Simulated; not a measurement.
**Two runs on Cr**

System: Cr (Im-3m, 1 atom in the cell).
Method of run 1: Kohn-Sham DFT of a periodic cell, PBE, built-in PAW, spin-polarised.

The structure derives from a Materials Project entry. Text and figures count atoms from 1; the logs count them from 0 in places.

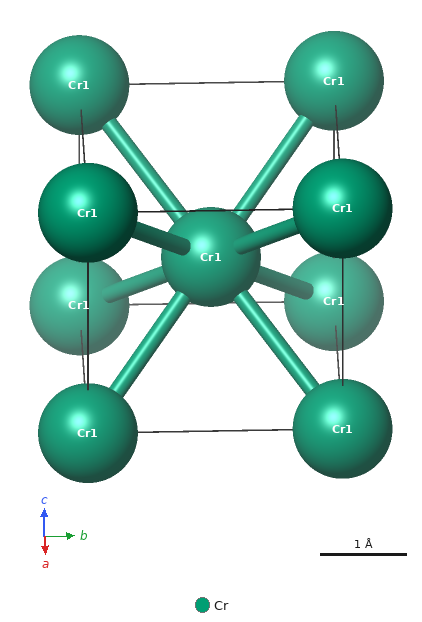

**Figure 1.** The input geometry (ball-and-stick view of the cell 2 times as large as that of the calculation, set on its symmetry axes, seen at an oblique angle; atoms are numbered from 1 in the order of the input).

**The input, run 1**
```yaml
crystal:
  lattice:
    - [-1.4844496776, 1.4844496776, 1.4844496776]
    - [1.4844496776, -1.4844496776, 1.4844496776]
    - [1.4844496776, 1.4844496776, -1.4844496776]
  atoms:
    - { symbol: Cr, position: [0.0, 0.0, 0.0], spin: 3.0 }
hamiltonian:
  xc: pbe
  pseudopotentials: { kind: paw }
magnetization:
  spin_polarized: true
kpoints:
  mp_grid: { grid: [12, 12, 12] }
scf:
  occupations: { method: fermi_dirac, width: 0.05 }
output:
  forces: true
  stress: true
relax:
  f_tol: 0.01
  max_steps: 40
  cell: { stress_tol: 0.05 }
```

Command:
```bash
dft run input.yaml --threads 2 --pin off --max-ram 5632MiB --backend cpu --events-out ev --progress --plain --runs-dir out
```

Hardware: 2 threads of Intel Xeon @ 2.70GHz, 189 GiB of memory available, shared host.

**Output, shortened to warnings, some set-up lines, iterations and results (run 1)**
```
WARN: the starting moments were not kept: the SCF closed with an absolute magnetisation of 1.2e-7 μB, where they sum to 3 μB in size (1 site). That is at most 0.1 of that sum. Measured as dr2_m measures the in/out step, that magnetisation stands 7.7e-15 eV from none, at or under the dr2_threshold of 1.0e-7 eV: it is no larger than a step whose dr2_m would equal this threshold. The system may hold …
Basis set: ecut = 420 eV, 249 PW (Γ), exchange–correlation on 36×36×36 points (8 copies of the dense FFT grid, shifted against one another)
Symmetry: 48 space group operations
k-points: 72 of 1728
Initial density: superposition of atomic densities (chi_scale 0.1, normalization cell)
[...]
SCF iter   1: F=—  HF=-3377.580495 eV  |F-HF|=—  |Δ(HF+E_count)|=         —  Δρ=1.69e-1 (↑1.69e-1 ↓5.38e-2)  dr2=4.08e0  dr2_m=8.20e-1  M=1.818 μB ∫|m|=1.818 μB  β_m=0.30  …
SCF iter   2: F=—  HF=-3376.604028 eV  |F-HF|=—  |Δ(HF+E_count)|=   9.76e-1  Δρ=5.56e-2 (↑5.56e-2 ↓3.84e-2)  dr2=1.81e-1  dr2_m=2.26e-1  M=1.903 μB ∫|m|=1.903 μB  β_m=0.35  …
SCF iter   3: F=—  HF=-3378.610415 eV  |F-HF|=—  |Δ(HF+E_count)|=         —  Δρ=2.01e-1 (↑2.01e-1 ↓1.76e-1)  dr2=1.68e-1  dr2_m=4.21e0  M=0.073 μB ∫|m|=0.091 μB  β_m=1.00  …
SCF iter   4: F=—  HF=-3377.705414 eV  |F-HF|=—  |Δ(HF+E_count)|=   9.05e-1  Δρ=2.77e-2 (↑2.76e-2 ↓2.77e-2)  dr2=2.92e-1  dr2_m=1.06e-3  M=0.012 μB ∫|m|=0.021 μB  β_m=0.35  …
SCF iter   5: F=—  HF=-3377.607147 eV  |F-HF|=—  |Δ(HF+E_count)|=   9.83e-2  Δρ=3.76e-3 (↑2.99e-3 ↓3.76e-3)  dr2=2.72e-3  dr2_m=4.50e-4  M=0.018 μB ∫|m|=0.020 μB  β_m=0.33  …
[... 56 lines ...]
SCF iter   3: F=—  HF=-3377.741625 eV  |F-HF|=—  |Δ(HF+E_count)|=  1.18e-10  Δρ=2.96e-7 (↑2.88e-7 ↓2.96e-7)  dr2=1.68e-11  dr2_m=6.25e-15  M=-0.000 μB ∫|m|=0.000 μB  β_m=0.62 …
SCF iter   4: F=—  HF=-3377.741625 eV  |F-HF|=—  |Δ(HF+E_count)|=  1.06e-10  Δρ=1.21e-7 (↑1.18e-7 ↓1.21e-7)  dr2=5.59e-12  dr2_m=2.90e-16  M=-0.000 μB ∫|m|=0.000 μB  β_m=0.81 …
SCF iter   5: F=-3377.741625 eV  HF=-3377.741625 eV  |F-HF|=4.55e-12  |Δ(HF+E_count)|=  4.91e-11  Δρ=1.28e-7 (↑1.28e-7 ↓1.27e-7)  dr2=6.44e-12  dr2_m=1.37e-17  M=0.000 μB …
SCF 7 converged in 5 iterations: F = -3377.741625 eV  dr2 = 6.44e-12
relax step   7: F+E_penalty+E_count = -3377.74162519 eV  Δ(F+E_penalty+E_count) = -9.610e-6 eV  max|allowed force component| = 0.000e0 eV/Å  Δτ_max = 0.0000 Å  P = -0.002 GPa …
basis re-selected at this cell: Δ(F+E_penalty+E_count) = -9.610e-6 eV, ΔP = -0.002 GPa vs the last step (what re-selecting the basis moved, of the pressure what is left beyond the Pulay correction that the steps carried, after the strain that the cell walked since its last selection, with what the …
SCF converged after 5 iterations
Magnetization: 0.0000 μB (7.0000 up, 7.0000 down)
Absolute magnetization: 0.0000 μB (∫|ρ↑−ρ↓|, with the PAW one-centre terms)
Spin contamination: 0.0000 ħ² per cell (⟨S²⟩ above its minimum at these occupations)
Per-site moments (μB) at R_I (Å): [(7.519546380186473e-10, 1.016937629112104)]
Free energy (F): -3377.741625 eV
Harris-Foulkes:  -3377.741625 eV  (|F-HF|=4.55e-12)
Internal energy: -3377.737565 eV  (E = F + TS)
E sigma→0 (E₀):  -3377.739595 eV
Entropy (-TS):   -0.004060 eV (-4.060 meV/atom)
Fermi energy:    19.468747 eV
--- Per-component energies (eV) ---
  E_band       = -143.759628
  E_kinetic    = 343.601044
  E_local      = -1173.722250  (includes V_loc(G=0)·N_el)
  E_nonlocal   = 78.456023
  E_hartree    = 513.071011
  E_xc         = -140.298350
  E_vxc        = -179.024414  (∫ρ·V_xc dr)
  E_paw        = -1194.797470  (= ΣΔE_a)
  E_vpaw       = -239.212469  (= ΣTr[D̂ρ^β])
  E_aug_tail   = 0.000301  (compensation charges beyond the density's cutoff)
  E_ewald      = -1804.047874
  E_smearing   = -0.004060  (= −TS)
  E_closure    = 0.000000  (closes the sum)
  Σ components = -3377.741625   (vs F -3377.741625, Δ=0.00e0)
--- Forces (eV/Å), atoms counted from 1 ---
  atom   1  Cr    -0.00000000     0.00000000    -0.00000000
  max |Σ_I F_I| component: 2.88e-32 eV/Å
--- Stress (GPa, compression-positive) ---
       -0.001835      -0.000000       0.000000
        0.000000      -0.001835      -0.000000
        0.000000       0.000000      -0.001835
  P = ⅓ Tr σ = -0.0018 GPa (-0.018 kbar)
--- Relaxed structure (5 steps of the walk, 5 accepted, 2 SCFs on fresh bases) ---
  F+E_penalty+E_count = -3377.74162519 eV   max|allowed force component| = 0.000e0 eV/Å   (the final SCF, on the basis selected at the relaxed cell)
  cell:  # Å, volume = 11.5342 Å³
    - [-1.4233435488895345, 1.4233435488895345, 1.4233435488895345]
    - [1.4233435488895345, -1.4233435488895345, 1.4233435488895345]
    - [1.4233435488895345, 1.4233435488895345, -1.4233435488895345]
  atoms:
[...]
```

For run 2 the input was changed thus:
```diff
+  dispersion: d4
```

Predict how the results change.

The total energies belong to different models, so their difference says nothing on which is more stable or more accurate. The volume per atom goes from 11.53 to 11.28 Å³. The SCF takes 39 iterations over all geometry steps against 52.

**Output, shortened to warnings, some set-up lines, iterations and results (run 2)**
```
WARN: the starting moments were not kept: the SCF closed with an absolute magnetisation of 1.2e-7 μB, where they sum to 3 μB in size (1 site). That is at most 0.1 of that sum. Measured as dr2_m measures the in/out step, that magnetisation stands 7.7e-15 eV from none, at or under the dr2_threshold of 1.0e-7 eV: it is no larger than a step whose dr2_m would equal this threshold. The system may hold …
Basis set: ecut = 420 eV, 249 PW (Γ), exchange–correlation on 36×36×36 points (8 copies of the dense FFT grid, shifted against one another)
Symmetry: 48 space group operations
k-points: 72 of 1728
Initial density: superposition of atomic densities (chi_scale 0.1, normalization cell)
[...]
SCF iter   1: F=—  HF=-3377.978926 eV  |F-HF|=—  |Δ(HF+E_count)|=         —  Δρ=1.69e-1 (↑1.69e-1 ↓5.38e-2)  dr2=4.08e0  dr2_m=8.20e-1  M=1.818 μB ∫|m|=1.818 μB  β_m=0.30  …
SCF iter   2: F=—  HF=-3377.002459 eV  |F-HF|=—  |Δ(HF+E_count)|=   9.76e-1  Δρ=5.56e-2 (↑5.56e-2 ↓3.84e-2)  dr2=1.81e-1  dr2_m=2.26e-1  M=1.903 μB ∫|m|=1.903 μB  β_m=0.35  …
SCF iter   3: F=—  HF=-3379.008845 eV  |F-HF|=—  |Δ(HF+E_count)|=         —  Δρ=2.01e-1 (↑2.01e-1 ↓1.76e-1)  dr2=1.68e-1  dr2_m=4.21e0  M=0.073 μB ∫|m|=0.091 μB  β_m=1.00  …
SCF iter   4: F=—  HF=-3378.103845 eV  |F-HF|=—  |Δ(HF+E_count)|=   9.05e-1  Δρ=2.77e-2 (↑2.76e-2 ↓2.77e-2)  dr2=2.92e-1  dr2_m=1.06e-3  M=0.012 μB ∫|m|=0.021 μB  β_m=0.35  …
SCF iter   5: F=—  HF=-3378.005578 eV  |F-HF|=—  |Δ(HF+E_count)|=   9.83e-2  Δρ=3.76e-3 (↑2.99e-3 ↓3.76e-3)  dr2=2.72e-3  dr2_m=4.50e-4  M=0.018 μB ∫|m|=0.020 μB  β_m=0.33  …
[... 39 lines ...]
SCF iter   3: F=—  HF=-3378.195755 eV  |F-HF|=—  |Δ(HF+E_count)|=  1.73e-11  Δρ=1.12e-7 (↑9.86e-8 ↓1.12e-7)  dr2=4.15e-12  dr2_m=1.07e-14  M=-0.000 μB ∫|m|=0.000 μB  β_m=0.69 …
SCF iter   4: F=—  HF=-3378.195755 eV  |F-HF|=—  |Δ(HF+E_count)|=  3.46e-11  Δρ=1.32e-7 (↑1.26e-7 ↓1.32e-7)  dr2=6.34e-12  dr2_m=1.51e-15  M=-0.000 μB ∫|m|=0.000 μB  β_m=0.84 …
SCF iter   5: F=-3378.195755 eV  HF=-3378.195755 eV  |F-HF|=4.55e-13  |Δ(HF+E_count)|=  2.50e-11  Δρ=4.52e-8 (↑4.52e-8 ↓4.31e-8)  dr2=7.22e-13  dr2_m=1.54e-16  M=0.000 μB …
SCF 5 converged in 5 iterations: F = -3378.195755 eV  dr2 = 7.22e-13
relax step   5: F+E_penalty+E_count = -3378.19575530 eV  Δ(F+E_penalty+E_count) = -2.087e-10 eV  max|allowed force component| = 0.000e0 eV/Å  Δτ_max = 0.0000 Å  P = -0.015 …
basis re-selected at this cell: Δ(F+E_penalty+E_count) = -2.087e-10 eV, ΔP = +0.000 GPa vs the last step (what re-selecting the basis moved, of the pressure what is left beyond the Pulay correction that the steps carried, after the strain that the cell walked since its last selection, with what the …
SCF converged after 5 iterations
Magnetization: 0.0000 μB (7.0000 up, 7.0000 down)
Absolute magnetization: 0.0000 μB (∫|ρ↑−ρ↓|, with the PAW one-centre terms)
Spin contamination: 0.0000 ħ² per cell (⟨S²⟩ above its minimum at these occupations)
Per-site moments (μB) at R_I (Å): [(1.7100521137337611e-9, 1.0092925156907728)]
Free energy (F): -3378.195755 eV
Harris-Foulkes:  -3378.195755 eV  (|F-HF|=4.55e-13)
Internal energy: -3378.192037 eV  (E = F + TS)
E sigma→0 (E₀):  -3378.193896 eV
Entropy (-TS):   -0.003719 eV (-3.719 meV/atom)
Fermi energy:    19.991972 eV
--- Per-component energies (eV) ---
  E_band       = -136.816830
  E_kinetic    = 344.301479
  E_local      = -1154.018325  (includes V_loc(G=0)·N_el)
  E_nonlocal   = 78.654401
  E_hartree    = 506.558194
  E_xc         = -140.535222
  E_vxc        = -179.349619  (∫ρ·V_xc dr)
  E_paw        = -1194.980976  (= ΣΔE_a)
  E_vpaw       = -239.521606  (= ΣTr[D̂ρ^β])
  E_aug_tail   = 0.000413  (compensation charges beyond the density's cutoff)
  E_ewald      = -1817.713040
  E_disp       = -0.458961  (pairwise vdW)
  E_smearing   = -0.003719  (= −TS)
  E_closure    = 0.000000  (closes the sum)
  Σ components = -3378.195755   (vs F -3378.195755, Δ=0.00e0)
--- Forces (eV/Å), atoms counted from 1 ---
  atom   1  Cr    -0.00000000     0.00000000    -0.00000000
  max |Σ_I F_I| component: 2.88e-31 eV/Å
--- Stress (GPa, compression-positive) ---
       -0.014627      -0.000000      -0.000000
       -0.000000      -0.014627      -0.000000
       -0.000000      -0.000000      -0.014627
  P = ⅓ Tr σ = -0.0146 GPa (-0.146 kbar)
--- Relaxed structure (3 steps of the walk, 3 accepted, 2 SCFs on fresh bases) ---
  F+E_penalty+E_count = -3378.19575530 eV   max|allowed force component| = 0.000e0 eV/Å   (the final SCF, on the basis selected at the relaxed cell)
  cell:  # Å, volume = 11.2761 Å³
    - [-1.41264316515186, 1.41264316515186, 1.41264316515186]
    - [1.41264316515186, -1.41264316515186, 1.41264316515186]
    - [1.41264316515186, 1.41264316515186, -1.41264316515186]
  atoms:
[...]
```

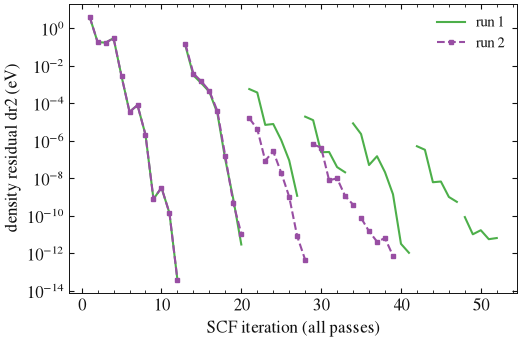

**Figure 2.** Convergence of the two runs: density residual dr2 against the SCF iteration. A break in a curve parts two SCF passes. Run 1 takes 52 iterations in all, and run 2 takes 39.

**The two runs side by side**

```tsv
quantity	run 1	run 2
outcome	converged	converged
free energy per atom (eV)	−3377.7416	−3378.1958
energy per atom, smearing taken to zero (eV)	−3377.7396	−3378.1939
net moment of the cell (μB)	0.00	0.00
absolute moment of the cell (μB)	0.00	0.00
pressure (GPa)	0.00	−0.01
volume per atom (Å³)	11.53	11.28
largest force (eV/Å)	0.000	0.000
SCF iterations	52	39
irreducible k-points	72	72
wall time (shared host)	8 s	6.9 s
```

For both runs: Warnings: some starting moments were not kept.
